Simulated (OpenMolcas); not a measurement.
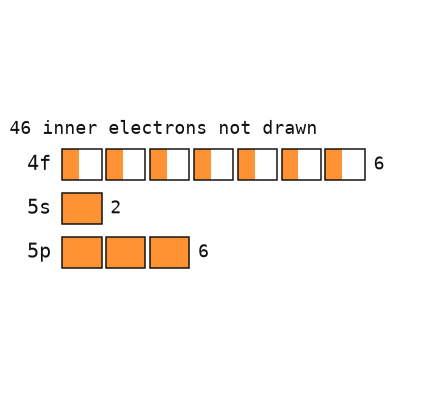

Figure 1. The outer shells of the leading configuration of the lowest level: a box for each of the 2l + 1 orbitals, shaded by the share of the shell that is filled, with the electron count at the right.

Sm²⁺: multiconfigurational calculation (part 1 of 2)

- system: Sm²⁺, among 8 point charges of −1 e at 2.56 Å, square antiprism (D4d), axial distortion 1.03, whose field is part of the energies.
- method: state-averaged CASSCF, active space 6 electrons in the shell 4f, basis ANO-RCC-VDZP, DKH2 scalar Hamiltonian, spin-orbit coupling by RASSI with atomic mean-field integrals (OpenMolcas)

The input:
```
&GATEWAY
Coord
1

Sm 0.0 0.0 0.0
Basis=ANO-RCC-VDZP
Group=NoSym
NoMove
AngMom=0.0 0.0 0.0
AMFI
XField
8 Angstrom 0
2.027717 0.839908 1.317770 -1.000000
-0.839908 2.027717 1.317770 -1.000000
-2.027717 -0.839908 1.317770 -1.000000
0.839908 -2.027717 1.317770 -1.000000
2.027717 -0.839908 -1.317770 -1.000000
0.839908 2.027717 -1.317770 -1.000000
-2.027717 0.839908 -1.317770 -1.000000
-0.839908 -2.027717 -1.317770 -1.000000
&SEWARD
&RASSCF
FileOrb=start.orb
Symmetry=1
Spin=7
nActEl=6 0 0
Inactive=27
Ras2=7
CIRoot=7 7 1
SDav=7
CIMx=300
Iter=120 100
PrWF=0.3
OrbListing=Nothing
MaxOrb=0
>>> COPY $Project.JobIph JOB001
&RASSCF
FileOrb=start.orb
Symmetry=1
Spin=5
nActEl=6 0 0
Inactive=27
Ras2=7
CIRoot=140 140 1
SDav=140
CIMx=300
Iter=120 100
PrWF=0.3
OrbListing=Nothing
MaxOrb=0
CIOnly
>>> COPY $Project.JobIph JOB002
&RASSCF
FileOrb=start.orb
Symmetry=1
Spin=3
nActEl=6 0 0
Inactive=27
Ras2=7
CIRoot=162 162 1
SDav=588
CIMx=300
Iter=120 100
PrWF=0.3
OrbListing=Nothing
MaxOrb=0
CIOnly
>>> COPY $Project.JobIph JOB003
&RASSCF
FileOrb=start.orb
Symmetry=1
Spin=1
nActEl=6 0 0
Inactive=27
Ras2=7
CIRoot=162 162 1
SDav=490
CIMx=300
Iter=120 100
PrWF=0.3
OrbListing=Nothing
MaxOrb=0
CIOnly
>>> COPY $Project.JobIph JOB004
&RASSI
NrOfJobIphs=3 7 86 76
1 2 3 4 5 6 7
1 2 3 4 5 6 7 8 9 10 11 12 13 14 15 16 17 18 19 20 21 22 23 24 25 26 27
28 29 30 31 32 33 34 35 36 37 38 39 40 41 42 43 44 45 46 47 48 49 50 51
52 53 54 55 56 57 58 59 60 61 62 63 64 65 66 67 68 69 70 71 72 73 74 75
76 77 78 79 80 81 82 83 84 85 86
1 2 3 4 5 6 7 8 9 10 11 12 13 14 15 16 17 18 19 20 21 22 23 24 25 26 27
28 29 30 31 32 33 34 35 36 37 38 39 40 41 42 43 44 45 46 47 48 49 50 51
52 53 54 55 56 57 58 59 60 61 62 63 64 65 66 67 68 69 70 71 72 73 74 75
76
IphNames
JOB001
JOB002
JOB003
EJob
SpinOrbit
DIPRint=1.0
SOCoupling=1000.0
Subsets=2
Property=9
'ANGMOM' 1 'ANGMOM' 2 'ANGMOM' 3 'MLTPL  1' 1 'MLTPL  1' 2 'MLTPL  1' 3
'AMFI' 1 'AMFI' 2 'AMFI' 3
SOProperty=3
'ANGMOM' 1 'ANGMOM' 2 'ANGMOM' 3
```

The file start.orb holds starting orbitals from an earlier step. A driver script formed the levels outside the program, from RASSI's spin-orbit matrix and the active-space energies, averaged over the components of each term or state.

Hardware: 1 thread of Arm Neoverse V2, 24 GiB of memory available, shared host.

Run as:
```bash
OMP_NUM_THREADS=1 MOLCAS_MEM=2252 MOLCAS_PROJECT=a pymolcas a.inp > a.log  # once for each step of the input, in one work folder
```

Log (extracts):
```
--- SEWARD ---
Basis set label: SM.ANO-RCC...7S6P4D2F1G.

      Electronic valence basis set:
      ------------------
      Associated Effective Charge  62.000000 au
      Associated Actual Charge     62.000000 au
      Nuclear Model: Point charge

      Shell  nPrim  nBasis  Cartesian Spherical Contaminant
         s      25       7        X
         p      22       6        X
         d      15       4                 X
         f      11       2                 X
         g       4       1                 X
                  Relativistic Douglas-Kroll-Hess integrals:
                    - DKH order of Hamiltonian: 2
                    - DKH order of Properties : 0
                  Atomic mean-field integrals
--- RASSCF ---
Wave function specifications:
      -----------------------------

      Number of closed shell electrons          54
      Number of electrons in active shells       6
      Max number of holes in RAS1 space          0
      Max nr of electrons in RAS3 space          0
      Number of inactive orbitals               27
      Number of active orbitals                  7
      Number of secondary orbitals              34
      Spin quantum number                      3.0
      State symmetry                             1
Orbital specifications:
      -----------------------

      Symmetry species                           1
                                                 a
      Frozen orbitals                            0
      Inactive orbitals                         27
      Active orbitals                            7
      RAS1 orbitals                              0
      RAS2 orbitals                              7
      RAS3 orbitals                              0
      Secondary orbitals                        34
      Deleted orbitals                           0
      Number of basis functions                 68
      Number of CSFs                             7
      Number of root(s) required                 7
      Iter CI   SX   CI       RASSCF       Energy    max ROT     max BLB   max BLB  Level Ln srch  Step   QN
          iter iter root      energy       change     param      element    value   shift minimum  type update
 Nr of preliminary CI iterations:   1
      Total energies have been shifted. Add               -10000.00 au
        1   1    8    0  -421.18012022    0.00E+00  -2.40E-02   27  42 1  6.15E-02*  0.74   0.00    SX    NO
        2   1    8    0  -421.18581115   -5.69E-03* -1.14E-02   18  42 1  3.46E-02*  0.65   0.00    SX    NO
        3   1    8    0  -421.18724428   -1.43E-03* -7.08E-03   23  52 1  1.74E-02*  0.70   0.00    SX    NO
        4   1    7    0  -421.18771642   -4.72E-04*  3.67E-03   18  42 1  1.05E-02*  0.67   0.00    SX    NO
        5   1    7    0  -421.18786129   -1.45E-04* -1.37E-03   18  42 1 -5.67E-03*  0.69   0.65    QN   YES
        6   1    7    0  -421.18792823   -6.69E-05*  9.72E-04   25  37 1  8.09E-04*  0.68   1.08    QN   YES
        7   1    6    0  -421.18793313   -4.90E-06*  1.44E-03   25  37 1  4.37E-04*  0.68   2.49    LS   YES
        8   1    7    0  -421.18793586   -2.73E-06* -6.87E-04   27  42 1 -7.36E-04*  0.68   1.01    QN   YES
        9   1    6    0  -421.18793770   -1.84E-06* -5.06E-04   25  37 1 -3.21E-04*  0.68   1.74    LS   YES
       10   1    6    0  -421.18793811   -4.06E-07*  2.11E-04   25  37 1 -4.74E-04*  0.68   1.00    QN   YES
       11   1    6    0  -421.18793844   -3.27E-07*  2.10E-04   25  37 1 -2.34E-04*  0.68   2.00    LS   YES
       12   1    5    0  -421.18793855   -1.08E-07* -3.60E-05   24  35 1  3.99E-05   0.68   1.00    QN   YES
       13   1    5    0  -421.18793855   -2.34E-09  -3.09E-05   24  35 1  1.48E-05   0.68   1.74    QN   YES
      Convergence after 13 iterations
       14   1    5    0  -421.18793855   -5.57E-10  -3.09E-05   27  56 1  3.09E-06   0.68   1.74    QN   YES
      Natural orbitals and occupation numbers for root  1
      sym 1:   1.000000   1.000000   0.000000   1.000000   1.000000   1.000000   1.000000
      Natural orbitals and occupation numbers for root  2
      sym 1:   0.000000   1.000000   1.000000   1.000000   1.000000   1.000000   1.000000
      Natural orbitals and occupation numbers for root  3
      sym 1:   1.000000  -0.000000   1.000000   1.000000   1.000000   1.000000   1.000000
::    RASSCF root number  1 Total energy: -10421.18948836
::    RASSCF root number  2 Total energy: -10421.18948836
::    RASSCF root number  3 Total energy: -10421.18849048
::    RASSCF root number  4 Total energy: -10421.18849048
::    RASSCF root number  5 Total energy: -10421.18670440
::    RASSCF root number  6 Total energy: -10421.18670440
::    RASSCF root number  7 Total energy: -10421.18620335
--- RASSCF ---
Wave function specifications:
      -----------------------------

      Number of closed shell electrons          54
      Number of electrons in active shells       6
      Max number of holes in RAS1 space          0
      Max nr of electrons in RAS3 space          0
      Number of inactive orbitals               27
      Number of active orbitals                  7
      Number of secondary orbitals              34
      Spin quantum number                      2.0
      State symmetry                             1
Orbital specifications:
      -----------------------

      Symmetry species                           1
                                                 a
      Frozen orbitals                            0
      Inactive orbitals                         27
      Active orbitals                            7
      RAS1 orbitals                              0
      RAS2 orbitals                              7
      RAS3 orbitals                              0
      Secondary orbitals                        34
      Deleted orbitals                           0
      Number of basis functions                 68
      Number of CSFs                           140
      Number of root(s) required               140
      Iter CI   SX   CI       RASSCF       Energy    max ROT     max BLB   max BLB  Level Ln srch  Step   QN
          iter iter root      energy       change     param      element    value   shift minimum  type update
 Nr of preliminary CI iterations:   1
        1   1    0    0-10420.98775922    0.00E+00   0.00E+00   31  56 1 -1.79E-02*  0.00   0.00    SX    NO
      Natural orbitals and occupation numbers for root  1
      sym 1:   0.777765   0.814175   0.912280   0.923529   0.912280   0.777765   0.882207
      Natural orbitals and occupation numbers for root  2
      sym 1:   0.777765   0.882207   0.912280   0.923529   0.912280   0.777765   0.814175
      Natural orbitals and occupation numbers for root  3
      sym 1:   0.949448   0.810832   0.810832   0.846907   0.816267   0.949448   0.816267
::    RASSCF root number  1 Total energy: -10421.08957626
::    RASSCF root number  2 Total energy: -10421.08957626
::    RASSCF root number  3 Total energy: -10421.08918722
::    RASSCF root number  4 Total energy: -10421.08907164
::    RASSCF root number  5 Total energy: -10421.08907164
::    RASSCF root number  6 Total energy: -10421.07544155
::    RASSCF root number  7 Total energy: -10421.07538451
::    RASSCF root number  8 Total energy: -10421.07538451
::    RASSCF root number  9 Total energy: -10421.07521964
::    RASSCF root number 10 Total energy: -10421.07521964
::    RASSCF root number 11 Total energy: -10421.07513791
::    RASSCF root number 12 Total energy: -10421.07513788
::    RASSCF root number 13 Total energy: -10421.07496720
::    RASSCF root number 14 Total energy: -10421.07496720
::    RASSCF root number 15 Total energy: -10421.07466917
::    RASSCF root number 16 Total energy: -10421.07466202
::    RASSCF root number 17 Total energy: -10421.07437838
::    RASSCF root number 18 Total energy: -10421.07437838
::    RASSCF root number 19 Total energy: -10421.07437806
::    RASSCF root number 20 Total energy: -10421.07437806
::    RASSCF root number 21 Total energy: -10421.07422357
::    RASSCF root number 22 Total energy: -10421.07422357
::    RASSCF root number 23 Total energy: -10421.07040307
::    RASSCF root number 24 Total energy: -10421.07039483
::    RASSCF root number 25 Total energy: -10421.07014989
::    RASSCF root number 26 Total energy: -10421.07014989
::    RASSCF root number 27 Total energy: -10421.06966853
::    RASSCF root number 28 Total energy: -10421.06966853
::    RASSCF root number 29 Total energy: -10421.06907531
::    RASSCF root number 30 Total energy: -10421.06907531
--- RASSCF ---
Wave function specifications:
      -----------------------------

      Number of closed shell electrons          54
      Number of electrons in active shells       6
      Max number of holes in RAS1 space          0
      Max nr of electrons in RAS3 space          0
      Number of inactive orbitals               27
      Number of active orbitals                  7
      Number of secondary orbitals              34
      Spin quantum number                      1.0
      State symmetry                             1
Orbital specifications:
      -----------------------

      Symmetry species                           1
                                                 a
      Frozen orbitals                            0
      Inactive orbitals                         27
      Active orbitals                            7
      RAS1 orbitals                              0
      RAS2 orbitals                              7
      RAS3 orbitals                              0
      Secondary orbitals                        34
      Deleted orbitals                           0
      Number of basis functions                 68
      Number of CSFs                           588
      Number of root(s) required               162
      Iter CI   SX   CI       RASSCF       Energy    max ROT     max BLB   max BLB  Level Ln srch  Step   QN
          iter iter root      energy       change     param      element    value   shift minimum  type update
 Nr of preliminary CI iterations:   1
        1   1    0    0-10420.98148474    0.00E+00   0.00E+00   31  56 1 -2.00E-02*  0.00   0.00    SX    NO
      Natural orbitals and occupation numbers for root  1
      sym 1:   0.856229   0.842778   0.878596   0.844793   0.878596   0.842778   0.856229
      Natural orbitals and occupation numbers for root  2
      sym 1:   0.843454   0.846623   0.883637   0.861153   0.875661   0.845349   0.844123
      Natural orbitals and occupation numbers for root  3
      sym 1:   0.844123   0.846623   0.875661   0.861153   0.883637   0.843454   0.845349
::    RASSCF root number  1 Total energy: -10421.00588401
::    RASSCF root number  2 Total energy: -10421.00585778
::    RASSCF root number  3 Total energy: -10421.00585778
::    RASSCF root number  4 Total energy: -10421.00137398
::    RASSCF root number  5 Total energy: -10421.00134558
::    RASSCF root number  6 Total energy: -10421.00134558
::    RASSCF root number  7 Total energy: -10421.00126845
::    RASSCF root number  8 Total energy: -10421.00126845
::    RASSCF root number  9 Total energy: -10421.00116194
::    RASSCF root number 10 Total energy: -10421.00116194
::    RASSCF root number 11 Total energy: -10421.00104689
::    RASSCF root number 12 Total energy: -10421.00104472
::    RASSCF root number 13 Total energy: -10421.00093117
::    RASSCF root number 14 Total energy: -10421.00093117
::    RASSCF root number 15 Total energy: -10421.00081655
::    RASSCF root number 16 Total energy: -10421.00081655
::    RASSCF root number 17 Total energy: -10421.00068683
::    RASSCF root number 18 Total energy: -10421.00068683
::    RASSCF root number 19 Total energy: -10421.00051056
::    RASSCF root number 20 Total energy: -10421.00051056
::    RASSCF root number 21 Total energy: -10421.00023691
::    RASSCF root number 22 Total energy: -10421.00023691
::    RASSCF root number 23 Total energy: -10420.99976898
::    RASSCF root number 24 Total energy: -10420.99976898
::    RASSCF root number 25 Total energy: -10420.99894040
::    RASSCF root number 26 Total energy: -10420.99894040
::    RASSCF root number 27 Total energy: -10420.99717715
::    RASSCF root number 28 Total energy: -10420.99713528
::    RASSCF root number 29 Total energy: -10420.99713528
::    RASSCF root number 30 Total energy: -10420.99701797
--- RASSCF ---
Wave function specifications:
      -----------------------------

      Number of closed shell electrons          54
      Number of electrons in active shells       6
      Max number of holes in RAS1 space          0
      Max nr of electrons in RAS3 space          0
      Number of inactive orbitals               27
      Number of active orbitals                  7
      Number of secondary orbitals              34
      Spin quantum number                      0.0
      State symmetry                             1
Orbital specifications:
      -----------------------

      Symmetry species                           1
                                                 a
      Frozen orbitals                            0
      Inactive orbitals                         27
      Active orbitals                            7
      RAS1 orbitals                              0
      RAS2 orbitals                              7
      RAS3 orbitals                              0
      Secondary orbitals                        34
      Deleted orbitals                           0
      Number of basis functions                 68
      Number of CSFs                           490
      Number of root(s) required               162
      Iter CI   SX   CI       RASSCF       Energy    max ROT     max BLB   max BLB  Level Ln srch  Step   QN
          iter iter root      energy       change     param      element    value   shift minimum  type update
 Nr of preliminary CI iterations:   1
        1   1    0    0-10420.93432975    0.00E+00   0.00E+00   31  56 1 -2.39E-02*  0.00   0.00    SX    NO
      Natural orbitals and occupation numbers for root  1
      sym 1:   0.853035   0.847022   0.874714   0.850457   0.874714   0.847022   0.853035
      Natural orbitals and occupation numbers for root  2
      sym 1:   0.759951   0.811896   1.039302   0.777702   1.039302   0.811896   0.759951
      Natural orbitals and occupation numbers for root  3
      sym 1:   0.760114   0.811655   1.039763   0.776935   1.039763   0.811655   0.760114
::    RASSCF root number  1 Total energy: -10420.96811689
::    RASSCF root number  2 Total energy: -10420.96460239
::    RASSCF root number  3 Total energy: -10420.96459864
::    RASSCF root number  4 Total energy: -10420.96459231
::    RASSCF root number  5 Total energy: -10420.96459231
::    RASSCF root number  6 Total energy: -10420.96457586
::    RASSCF root number  7 Total energy: -10420.96457586
::    RASSCF root number  8 Total energy: -10420.96454442
::    RASSCF root number  9 Total energy: -10420.96454442
::    RASSCF root number 10 Total energy: -10420.96452143
::    RASSCF root number 11 Total energy: -10420.96452143
::    RASSCF root number 12 Total energy: -10420.96451906
::    RASSCF root number 13 Total energy: -10420.96451906
::    RASSCF root number 14 Total energy: -10420.96451333
::    RASSCF root number 15 Total energy: -10420.96435133
::    RASSCF root number 16 Total energy: -10420.96435133
::    RASSCF root number 17 Total energy: -10420.96407110
::    RASSCF root number 18 Total energy: -10420.96407107
::    RASSCF root number 19 Total energy: -10420.96367834
::    RASSCF root number 20 Total energy: -10420.96367834
::    RASSCF root number 21 Total energy: -10420.96318899
::    RASSCF root number 22 Total energy: -10420.96318899
::    RASSCF root number 23 Total energy: -10420.96263850
::    RASSCF root number 24 Total energy: -10420.96263850
::    RASSCF root number 25 Total energy: -10420.96213998
::    RASSCF root number 26 Total energy: -10420.96213998
::    RASSCF root number 27 Total energy: -10420.95922895
::    RASSCF root number 28 Total energy: -10420.95918439
::    RASSCF root number 29 Total energy: -10420.95918439
::    RASSCF root number 30 Total energy: -10420.95906133
```

(Continued in part 2.) Outcome of the run: converged.

The OpenMolcas run behind this took 89 s of wall time on one thread of Arm Neoverse V2. The machine was shared with other jobs.
